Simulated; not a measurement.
# Charge state +1 of V_Li in LiMgVO4 (Cmcm)

One charge state (+1) of a vacancy in LiMgVO4 (Cmcm), run in a cell of 56 host atoms with 1 Li taken out.

Program: an electronic-structure code. Level of theory: plane-wave PAW DFT, PBEsol; relaxation and single points of a defect supercell at fixed charge in a uniform background. Results are calculated unless marked as measured.

## 1. The starting structure

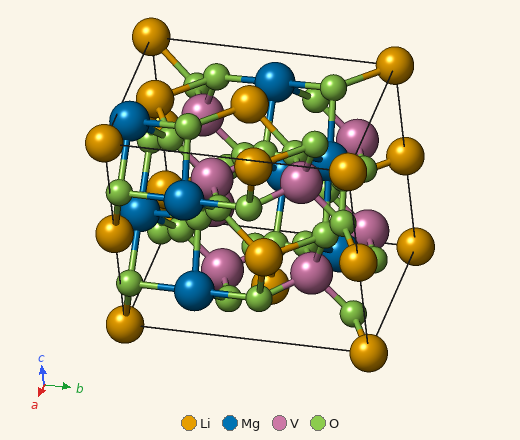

The starting structure, seen slightly off an axis (lithium orange, magnesium blue, vanadium pink, oxygen green). Bonds to atoms that aren't drawn are left out. Some periodic images of atoms are drawn too.

The cell holds 55 atoms: 7 Li, 8 Mg, 8 V and 32 O. Cell: a = 10.594 Å, b = 8.385 Å, c = 10.248 Å, α = 68.5°, β = 47.4°, γ = 64.1°. It derives from LiMgVO4 (space group Cmcm). Nearest the centre at fractional (0.544, 0.706, 0.294): O24 at 1.93 Å, O54 at 1.93 Å, O51 at 2.08 Å, O30 at 2.08 Å, V22 at 2.64 Å, O50 at 3.08 Å, O28 at 3.08 Å, V18 at 3.12 Å. The cell carries charge +1.

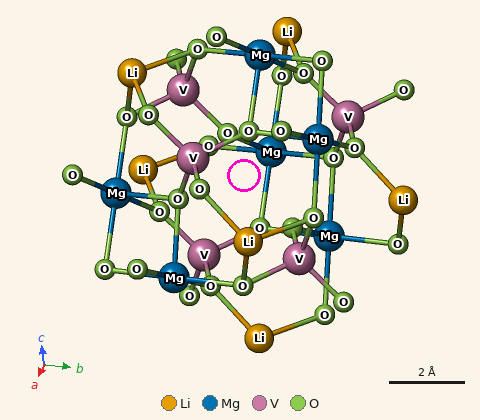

The atoms within 5 Å of the centre. A ring marks the centre wherever it is empty.

Known beforehand: the electronic dielectric constant, (3.63, 3.69, 3.60), and the static one, (12.15, 8.58, 7.38), from a response run on this crystal (DFPT, PBEsol) at that run's own cell.

The cell's shortest repeat is 8.4 Å.

## 2. Relaxing the atoms, PBEsol

Each atom starts 0.05 Å or so off its site in a random direction: a symmetric start keeps its symmetry, and would miss off-centre moves and Jahn–Teller distortions. Forces are taken at one point at (¼, ¼, ¼). The cell holds 1 electron fewer than the neutral one, with a uniform background that keeps it neutral on the whole.

Contents of qp1.relax/input.yaml:

```yaml
crystal:
  lattice:
    - [0.0, 8.5717248, 6.22503206]
    - [5.61714234, 0.0, 6.22503206]
    - [5.61714234, 8.5717248, 0.0]
  atoms:
    - { symbol: Li, position: [0.4561773, 0.2938227, 0.2061773] }
    - { symbol: Li, position: [0.4561773, 0.2938227, 0.7061773] }
    - { symbol: Li, position: [0.9561773, 0.7938227, 0.2061773] }
    - { symbol: Li, position: [0.9561773, 0.7938227, 0.7061773] }
    - { symbol: Li, position: [0.0438227, 0.2061773, 0.2938227] }
    - { symbol: Li, position: [0.0438227, 0.2061773, 0.7938227] }
    - { symbol: Li, position: [0.5438227, 0.7061773, 0.7938227] }
    - { symbol: Mg, position: [0.0, 0.5, 0.0] }
    - { symbol: Mg, position: [0.0, 0.5, 0.5] }
    - { symbol: Mg, position: [0.5, 0.0, 0.0] }
    - { symbol: Mg, position: [0.5, 0.0, 0.5] }
    - { symbol: Mg, position: [0.25, 0.75, 0.25] }
    - { symbol: Mg, position: [0.25, 0.75, 0.75] }
    - { symbol: Mg, position: [0.75, 0.25, 0.25] }
    - { symbol: Mg, position: [0.75, 0.25, 0.75] }
    - { symbol: V, position: [0.30234376, 0.44765624, 0.05234376] }
    - { symbol: V, position: [0.30234376, 0.44765624, 0.55234376] }
    - { symbol: V, position: [0.80234376, 0.94765624, 0.05234376] }
    - { symbol: V, position: [0.80234376, 0.94765624, 0.55234376] }
    - { symbol: V, position: [0.19765624, 0.05234376, 0.44765624] }
    - { symbol: V, position: [0.19765624, 0.05234376, 0.94765624] }
    - { symbol: V, position: [0.69765624, 0.55234376, 0.44765624] }
    - { symbol: V, position: [0.69765624, 0.55234376, 0.94765624] }
    - { symbol: O, position: [0.35567399, 0.61446977, 0.38553023] }
    - { symbol: O, position: [0.35567399, 0.61446977, 0.88553023] }
    - { symbol: O, position: [0.85567399, 0.11446977, 0.38553023] }
    - { symbol: O, position: [0.85567399, 0.11446977, 0.88553023] }
    - { symbol: O, position: [0.25754378, 0.99245622, 0.26235582] }
    - { symbol: O, position: [0.25754378, 0.99245622, 0.76235582] }
    - { symbol: O, position: [0.75754378, 0.49245622, 0.26235582] }
    - { symbol: O, position: [0.75754378, 0.49245622, 0.76235582] }
    - { symbol: O, position: [0.24245622, 0.50754378, 0.23764418] }
    - { symbol: O, position: [0.24245622, 0.50754378, 0.73764418] }
    - { symbol: O, position: [0.74245622, 0.00754378, 0.23764418] }
    - { symbol: O, position: [0.74245622, 0.00754378, 0.73764418] }
    - { symbol: O, position: [0.36446977, 0.10567399, 0.39432601] }
    - { symbol: O, position: [0.36446977, 0.10567399, 0.89432601] }
    - { symbol: O, position: [0.86446977, 0.60567399, 0.39432601] }
    - { symbol: O, position: [0.86446977, 0.60567399, 0.89432601] }
    - { symbol: O, position: [0.14432601, 0.88553023, 0.11446977] }
    - { symbol: O, position: [0.14432601, 0.88553023, 0.61446977] }
    - { symbol: O, position: [0.64432601, 0.38553023, 0.11446977] }
    - { symbol: O, position: [0.64432601, 0.38553023, 0.61446977] }
    - { symbol: O, position: [0.48764418, 0.26235582, 0.49245622] }
    - { symbol: O, position: [0.48764418, 0.26235582, 0.99245622] }
    - { symbol: O, position: [0.98764418, 0.76235582, 0.49245622] }
    - { symbol: O, position: [0.98764418, 0.76235582, 0.99245622] }
    - { symbol: O, position: [0.01235582, 0.23764418, 0.00754378] }
    - { symbol: O, position: [0.01235582, 0.23764418, 0.50754378] }
    - { symbol: O, position: [0.51235582, 0.73764418, 0.00754378] }
    - { symbol: O, position: [0.51235582, 0.73764418, 0.50754378] }
    - { symbol: O, position: [0.13553023, 0.39432601, 0.10567399] }
    - { symbol: O, position: [0.13553023, 0.39432601, 0.60567399] }
    - { symbol: O, position: [0.63553023, 0.89432601, 0.10567399] }
    - { symbol: O, position: [0.63553023, 0.89432601, 0.60567399] }
  host:
    repeats: [1, 1, 1]
    atoms:
      - { symbol: Li, position: [0.4561773, 0.2938227, 0.2061773] }
      - { symbol: Li, position: [0.4561773, 0.2938227, 0.7061773] }
      # ... 54 more atoms of the perfect host
total_charge: 1
basis:
  ecutwfc: 420
  xc_grid: 2
hamiltonian:
  xc: pbesol
kpoints:
  mp_grid: { grid: [1, 1, 1], shift: [0.25, 0.25, 0.25] }
scf:
  occupations: { method: fixed }
  max_iter: 80
output:
  forces: true
  charged_corrections:
    epsilon: [3.63, 3.69, 3.6]
    static_epsilon: [12.15, 8.58, 7.38]
    defect_position: [0.543823, 0.706177, 0.293823]
relax:
  f_tol: 0.02
  max_steps: 80
  random_displacement: { amplitude: 0.05, seed: 5106 }
checkpoint:
  write: "../qp1.relax.run"
  compress: false
  write_wavefunctions: true
  write_every: 100000
```

Started as:

```bash
> dft run input.yaml --threads 4 --pin off --max-ram 7536MiB --backend cpu --events-out ev --progress --plain --runs-dir out
```

Numbers of over 12 decimals in the logs are rounded to 6 here.

The program printed:

```text
[... repeated set-up lines and file paths are left out, and long positions are rounded to six places ...]
Engine: dft, aarch64-unknown-linux-gnu
Pseudopotentials: kind: paw
Pseudopotential: Li, paw, valence charge 3, recommended cutoff 420 eV (normal), Li.paw
Pseudopotential: Mg, paw, valence charge 10, recommended cutoff 420 eV (normal), Mg.paw
Pseudopotential: V, paw, valence charge 13, recommended cutoff 420 eV (normal), V.paw
Pseudopotential: O, paw, valence charge 6, recommended cutoff 420 eV (normal), O.paw
Functional definition: PBEsol
  exchange = pbesol_x
  correlation = pbesol_c
Crystal: 55 atoms, lattice volume = 599.453 Å³
Basis set: ecut = 420 eV, 11639 PW (Γ), exchange–correlation on 144×120×144 points (8 copies of the dense FFT grid, shifted against one another)
Bands: 253, of which v1, the nominal top of the filled ones, is band 198 counted from 1 (197 counted from 0)
Symmetry: 1 space group operations
k-points: 1
Non-local potential: Li, projectors of the file, l = 0: 3, l = 1: 2, l = 2: 1
Non-local potential: Mg, projectors of the file, l = 0: 3, l = 1: 2, l = 2: 1
Non-local potential: V, projectors of the file, l = 0: 3, l = 1: 2, l = 2: 3, l = 3: 1
Non-local potential: O, projectors of the file, l = 0: 2, l = 1: 2, l = 2: 1
PAW form: soft (Blöchl's): semilocal exchange-correlation on the pseudo side does not see the compensation charge
PAW frozen core: Mg, regenerated for the run's functional, and the local potential with it (the file was generated under x = pbe(κ = 0.804, μ = 0.219515), c = pbe(β = 0.066725))
PAW frozen core: V, regenerated for the run's functional, and the local potential with it (the file was generated under x = pbe(κ = 0.804, μ = 0.219515), c = pbe(β = 0.066725))
PAW frozen core: O, regenerated for the run's functional, and the local potential with it (the file was generated under x = pbe(κ = 0.804, μ = 0.219515), c = pbe(β = 0.066725))
PAW one-centre angular grid: Li, 110 points (default); XC on 64 Gauss nodes
PAW one-centre angular grid: Mg, 110 points (default); XC on 64 Gauss nodes
PAW one-centre angular grid: V, 590 points (default); XC on 64 Gauss nodes
PAW one-centre angular grid: O, 110 points (default); XC on 64 Gauss nodes
Initial density: superposition of atomic densities (neutral atoms scaled as one to the charged cell's electrons: chi_scale 0, normalization atom), corrected by the library's trained network
Initial wavefunctions: pseudopotential atomic-orbital guess
Functional: x = pbesol(κ = 0.804, μ = 0.123457), c = pbesol(β = 0.046)
SCF iter   1: F=—  HF=-57807.600369 eV  |F-HF|=—  |Δ(HF+E_count)|=         —  Δρ=2.90e-2  dr2=6.32e0  ethr=1.77e-3  ⟨swp⟩=4.0  Hψ=784  notcnv=0  defer=48
preconditioner: auto → Resta (q_TF=auto, 2.546 Å⁻¹)  ε∞=5.6  [insulator: Δε(μ)=0.068 eV  Ē_g=11.260 eV  n_scr=174 (ndim 8)  ℏωp=24.2 eV  f_vac=0.026  ε∞_Penn≈5.6]
SCF iter   2: F=—  HF=-57807.948912 eV  |F-HF|=—  |Δ(HF+E_count)|=   3.49e-1  Δρ=3.80e-2  dr2=1.02e1  ethr=1.60e-3  ⟨swp⟩=2.0  Hψ=394  notcnv=0  defer=51
SCF iter   3: F=—  HF=-57806.923509 eV  |F-HF|=—  |Δ(HF+E_count)|=    1.03e0  Δρ=1.85e-2  dr2=2.61e0  ethr=1.60e-3  ⟨swp⟩=2.0  Hψ=301  notcnv=0  defer=53
SCF iter   4: F=—  HF=-57806.808781 eV  |F-HF|=—  |Δ(HF+E_count)|=   1.15e-1  Δρ=9.13e-3  dr2=6.29e-1  ethr=6.59e-4  ⟨swp⟩=2.0  Hψ=211  notcnv=0  defer=51
SCF iter   5: F=—  HF=-57806.855711 eV  |F-HF|=—  |Δ(HF+E_count)|=   4.69e-2  Δρ=2.00e-2  dr2=3.42e0  ethr=1.59e-4  ⟨swp⟩=2.0  Hψ=212  notcnv=0  defer=53  recentre
SCF iter   6: F=—  HF=-57806.808709 eV  |F-HF|=—  |Δ(HF+E_count)|=   4.70e-2  Δρ=1.18e-2  dr2=1.21e0  ethr=1.59e-4  ⟨swp⟩=2.0  Hψ=269  notcnv=0  defer=53
SCF iter   7: F=—  HF=-57806.777927 eV  |F-HF|=—  |Δ(HF+E_count)|=   3.08e-2  Δρ=1.01e-2  dr2=8.62e-1  ethr=1.59e-4  ⟨swp⟩=2.0  Hψ=203  notcnv=0  defer=52
SCF iter   8: F=—  HF=-57806.757074 eV  |F-HF|=—  |Δ(HF+E_count)|=   2.09e-2  Δρ=8.47e-3  dr2=5.50e-1  ethr=1.59e-4  ⟨swp⟩=2.0  Hψ=203  notcnv=0  defer=51
SCF iter   9: F=—  HF=-57806.746498 eV  |F-HF|=—  |Δ(HF+E_count)|=   1.06e-2  Δρ=4.30e-3  dr2=1.51e-1  ethr=1.39e-4  ⟨swp⟩=2.0  Hψ=203  notcnv=0  defer=51
SCF iter  10: F=—  HF=-57806.741863 eV  |F-HF|=—  |Δ(HF+E_count)|=   4.63e-3  Δρ=1.70e-3  dr2=1.88e-2  ethr=3.82e-5  ⟨swp⟩=2.0  Hψ=203  notcnv=0  defer=51
SCF iter  11: F=—  HF=-57806.742181 eV  |F-HF|=—  |Δ(HF+E_count)|=   3.18e-4  Δρ=3.35e-3  dr2=8.96e-2  ethr=4.76e-6  ⟨swp⟩=2.0  Hψ=258  notcnv=0  defer=52  recentre
SCF iter  12: F=—  HF=-57806.740745 eV  |F-HF|=—  |Δ(HF+E_count)|=   1.44e-3  Δρ=2.23e-3  dr2=3.69e-2  ethr=4.76e-6  ⟨swp⟩=2.0  Hψ=210  notcnv=0  defer=51
SCF iter  13: F=—  HF=-57806.740747 eV  |F-HF|=—  |Δ(HF+E_count)|=   1.54e-6  Δρ=3.54e-3  dr2=1.06e-1  ethr=4.76e-6  ⟨swp⟩=1.0  Hψ=202  notcnv=0  defer=51  recentre
SCF iter  14: F=—  HF=-57806.740255 eV  |F-HF|=—  |Δ(HF+E_count)|=   4.92e-4  Δρ=2.27e-3  dr2=4.13e-2  ethr=4.76e-6  ⟨swp⟩=1.0  Hψ=202  notcnv=0  defer=51
SCF iter  15: F=—  HF=-57806.740069 eV  |F-HF|=—  |Δ(HF+E_count)|=   1.86e-4  Δρ=1.27e-3  dr2=1.39e-2  ethr=4.76e-6  ⟨swp⟩=1.0  Hψ=202  notcnv=0  defer=51
SCF iter  16: F=—  HF=-57806.739923 eV  |F-HF|=—  |Δ(HF+E_count)|=   1.46e-4  Δρ=6.47e-4  dr2=3.58e-3  ethr=3.51e-6  ⟨swp⟩=1.0  Hψ=202  notcnv=0  defer=51
SCF iter  17: F=—  HF=-57806.740666 eV  |F-HF|=—  |Δ(HF+E_count)|=   7.43e-4  Δρ=3.70e-4  dr2=1.04e-3  ethr=9.03e-7  ⟨swp⟩=1.0  Hψ=253  notcnv=0  defer=51
SCF iter  18: F=—  HF=-57806.740662 eV  |F-HF|=—  |Δ(HF+E_count)|=   4.84e-6  Δρ=1.19e-4  dr2=1.09e-4  ethr=2.63e-7  ⟨swp⟩=1.0  Hψ=202  notcnv=0  defer=51
SCF iter  19: F=—  HF=-57806.740664 eV  |F-HF|=—  |Δ(HF+E_count)|=   2.00e-6  Δρ=9.04e-5  dr2=5.16e-5  ethr=2.76e-8  ⟨swp⟩=1.0  Hψ=202  notcnv=0  defer=51
SCF iter  20: F=-57806.740665 eV  HF=-57806.740664 eV  |F-HF|=5.62e-8  |Δ(HF+E_count)|=   8.77e-7  Δρ=3.52e-5  dr2=6.68e-6  ethr=2.53e-9  ⟨swp⟩=2.0  Hψ=622  notcnv=0
SCF 1 converged in 20 iterations: F = -57806.740665 eV  dr2 = 6.68e-6
  greatest PAW one-centre occupation: 1.000 electrons in one spin orbital (limit 2), on the Mg atom at site 8 (counted from 0), in its partial waves of l = 0
relax step   1: F+E_penalty+E_count = -57806.74066452 eV  Δ(F+E_penalty+E_count) = +0.000e0 eV  max|allowed force component| = 4.591e0 eV/Å  Δτ_max = 0.0000 Å  (20 SCF iters, dr2 threshold 1.00e-5 eV, accepted)
[... the SCF cycles and remarks between the steps are left out from here to the last step ...]
relax step   2: F+E_penalty+E_count = -57807.72199023 eV  Δ(F+E_penalty+E_count) = -9.813e-1 eV  max|allowed force component| = 2.186e0 eV/Å  Δτ_max = 0.0675 Å  (16 SCF iters, dr2 threshold 1.00e-4 eV, accepted)
relax step   3: F+E_penalty+E_count = -57807.95866591 eV  Δ(F+E_penalty+E_count) = -2.367e-1 eV  max|allowed force component| = 6.489e-1 eV/Å  Δτ_max = 0.2000 Å  (16 SCF iters, dr2 threshold 1.00e-4 eV, accepted)
relax step   4: F+E_penalty+E_count = -57808.13539579 eV  Δ(F+E_penalty+E_count) = -1.767e-1 eV  max|allowed force component| = 1.735e-1 eV/Å  Δτ_max = 0.2000 Å  (15 SCF iters, dr2 threshold 3.71e-5 eV, accepted)
relax step   5: F+E_penalty+E_count = -57808.14239888 eV  Δ(F+E_penalty+E_count) = -7.003e-3 eV  max|allowed force component| = 1.721e-1 eV/Å  Δτ_max = 0.0592 Å  (15 SCF iters, dr2 threshold 2.15e-6 eV, accepted)
relax step   6: F+E_penalty+E_count = -57808.14712042 eV  Δ(F+E_penalty+E_count) = -4.722e-3 eV  max|allowed force component| = 1.054e-1 eV/Å  Δτ_max = 0.0454 Å  (14 SCF iters, dr2 threshold 2.12e-6 eV, accepted)
relax step   7: F+E_penalty+E_count = -57808.14929952 eV  Δ(F+E_penalty+E_count) = -2.179e-3 eV  max|allowed force component| = 1.426e-2 eV/Å  Δτ_max = 0.0139 Å  (11 SCF iters, dr2 threshold 4.17e-6 eV, accepted)
iter 1 solved again at ethr=2.17e-10 eV; its pass at ethr=3.10e-3 eV (dr2=8.58e-7 eV) is discarded
SCF iter   1: F=—  HF=-57808.149259 eV  |F-HF|=—  |Δ(HF+E_count)|=         —  Δρ=1.22e-5  dr2=8.55e-7  ethr=2.17e-10  ⟨swp⟩=1.0  Hψ=588  notcnv=0  defer=47
SCF iter   2: F=—  HF=-57808.149300 eV  |F-HF|=—  |Δ(HF+E_count)|=   4.13e-5  Δρ=1.41e-5  dr2=1.38e-6  ethr=2.16e-10  ⟨swp⟩=2.0  Hψ=404  notcnv=0  defer=47
SCF iter   3: F=—  HF=-57808.149300 eV  |F-HF|=—  |Δ(HF+E_count)|=   3.09e-8  Δρ=2.20e-5  dr2=3.81e-6  ethr=2.16e-10  ⟨swp⟩=2.0  Hψ=300  notcnv=0  defer=47  recentre
SCF iter   4: F=—  HF=-57808.149300 eV  |F-HF|=—  |Δ(HF+E_count)|=   3.30e-7  Δρ=5.12e-5  dr2=2.10e-5  ethr=2.16e-10  ⟨swp⟩=2.0  Hψ=302  notcnv=0  defer=47
SCF iter   5: F=—  HF=-57808.149300 eV  |F-HF|=—  |Δ(HF+E_count)|=   3.16e-7  Δρ=9.90e-6  dr2=7.55e-7  ethr=2.16e-10  ⟨swp⟩=2.0  Hψ=214  notcnv=0  defer=47
SCF iter   6: F=-57808.149300 eV  HF=-57808.149300 eV  |F-HF|=8.11e-8  |Δ(HF+E_count)|=   5.92e-9  Δρ=3.50e-6  dr2=9.82e-8  ethr=2.53e-11  ⟨swp⟩=3.0  Hψ=674  notcnv=0
SCF 8 converged in 6 iterations: F = -57808.149300 eV  dr2 = 9.82e-8
relax step   8: F+E_penalty+E_count = -57808.14929989 eV  Δ(F+E_penalty+E_count) = -3.633e-7 eV  max|allowed force component| = 1.382e-2 eV/Å  Δτ_max = 0.0000 Å  (6 SCF iters, accepted)
NSCF: frozen V_eff on 1 k-points
the band table was solved once a step of the walk had ended and its energy, with any forces and stress, was formed, with the checks that follow a solve (1058 applications of the Hamiltonian). They found nothing against the state; [...]
SCF converged after 6 iterations
Free energy (F): -57808.149300 eV
Harris-Foulkes:  -57808.149300 eV  (|F-HF|=8.11e-8)
Internal energy: -57808.149300 eV  (E = F + TS)
E sigma→0 (E₀):  -57808.149300 eV
Fermi energy:    4.883894 eV
--- Per-component energies (eV) ---
  E_band       = -5843.659950
  E_kinetic    = 9043.878538
  E_local      = -36381.366619  (includes V_loc(G=0)·N_el)
  E_nonlocal   = 1684.501743
  E_hartree    = 13741.283481
  E_xc         = -3666.201154
  E_vxc        = -4697.626301  (∫ρ·V_xc dr)
  E_paw        = -15926.763071  (= ΣΔE_a)
  E_vpaw       = -2975.697207  (= ΣTr[D̂ρ^β])
  E_aug_tail   = 0.080792  (compensation charges beyond the density's cutoff)
  E_ewald      = -26306.360554
  E_core_change = 2.797544  (= ΣΔE_core)
  E_smearing   = -0.000000  (= −TS)
  E_closure    = 0.000000  (closes the sum)
  E_deformation_potential = 15.403329  (in the stress; not in F)
  Σ components = -57808.149300   (vs F -57808.149300, Δ=0.00e0)
--- Forces (eV/Å), atoms counted from 1 ---
  atom   1  Li    -0.00256453     0.00009350    -0.00032612
  atom   2  Li    -0.00340064     0.00238045    -0.00676102
  [... 14 atoms left out ...]
  atom  17  V      0.00139453     0.00125738    -0.00563450
  atom  18  V      0.01136466     0.00629309    -0.00300143
  [... 3 atoms left out ...]
  atom  22  V      0.00875036     0.01381543     0.00408037
  [... 1 atom left out ...]
  atom  24  O      0.00067032    -0.00616469     0.00381071
  [... 3 atoms left out ...]
  atom  28  O     -0.00180931     0.00210265    -0.00155340
  [... 1 atom left out ...]
  atom  30  O     -0.00984877    -0.00470308    -0.00369542
  [... 10 atoms left out ...]
  atom  41  O     -0.00354679    -0.00146903     0.00009954
  [... 8 atoms left out ...]
  atom  50  O      0.00537830    -0.00438103    -0.00096719
  atom  51  O     -0.00197654    -0.00345133    -0.00535728
  [... 2 atoms left out ...]
  atom  54  O      0.00119842     0.00175570     0.00694000
  [... 1 atom left out ...]
  max |Σ_I F_I| component: 7.40e-5 eV/Å
--- Charged-cell corrections in eV (Makov–Payne, q = +1.000 e, ε = [12.150, 8.580, 7.380]) ---
  F (periodic)     = -57808.149300  (uncorrected; the corrections below are reported, never added to it)
  E_corr1          = +0.266744  (monopole, q²α_M/2ε̄L, of the cell on which ε is isotropic)
  F Makov-Payne    = -57807.882556  (F + E_corr1; no measured alignment; for a localised charge, not one spread in a band: unchecked)
  no potential alignment in this run, which stands beside a crystal: run the host's input off dft write-host-input, and read the two finished runs by dft place-levels (neither reads a slab, a wire or a sheet, whose cell leaves a vacuum)
--- Band table (eV) ---
  k-point 0: bands = ["-66.8632", "-66.8461", "-66.8301", "-66.8045", [... 245 left out ...] "14.8959", "14.9428", "15.0291", "15.2705"]
--- Relaxed structure (8 steps of the walk, 8 accepted, 0 SCFs on fresh bases) ---
  F+E_penalty+E_count = -57808.14929989 eV   max|allowed force component| = 1.382e-2 eV/Å
  atoms:
    - { symbol: Li, position: [0.457228, 0.293743, 0.205037] }
    - { symbol: Li, position: [0.455474, 0.294396, 0.705553] }
    [... 14 atoms left out ...]
    - { symbol: V, position: [0.302592, 0.446941, 0.552046] }
    - { symbol: V, position: [0.802868, 0.947706, 0.051856] }
    [... 3 atoms left out ...]
    - { symbol: V, position: [0.694703, 0.554109, 0.446748] }
    [... 1 atom left out ...]
    - { symbol: O, position: [0.350105, 0.612782, 0.387036] }
    [... 3 atoms left out ...]
    - { symbol: O, position: [0.254988, 0.996391, 0.260240] }
    [... 1 atom left out ...]
    - { symbol: O, position: [0.771980, 0.479228, 0.261345] }
    [... 10 atoms left out ...]
    - { symbol: O, position: [0.144689, 0.884014, 0.613779] }
    [... 8 atoms left out ...]
    - { symbol: O, position: [0.512217, 0.738648, 0.004744] }
    - { symbol: O, position: [0.512811, 0.738017, 0.515704] }
    [... 2 atoms left out ...]
    - { symbol: O, position: [0.637435, 0.900000, 0.100708] }
    [... 1 atom left out ...]
```

The job ended after 78 s (4 threads of Arm Neoverse V1, shared host; peak memory 1.2 GiB; 4.9 min of CPU time).

(Continued in part 2 of 2.)

[Logs are printed without paths, hosts, clocks, repeated set-up lines and the standing remarks that a program may print on its own settings, such as how far it seeks lower states.]

[Hosts, paths, dates, database ids (printed as entryN), source tags and the programs' standing remarks are cut or masked in the printed files.]

[A defect's name tells the site on which it was built; relaxed atoms can leave that site.]

[For some hosts the program warned that the k-mesh of the response run may be too coarse for force constants and the static dielectric constant; such warnings are not shown here.]
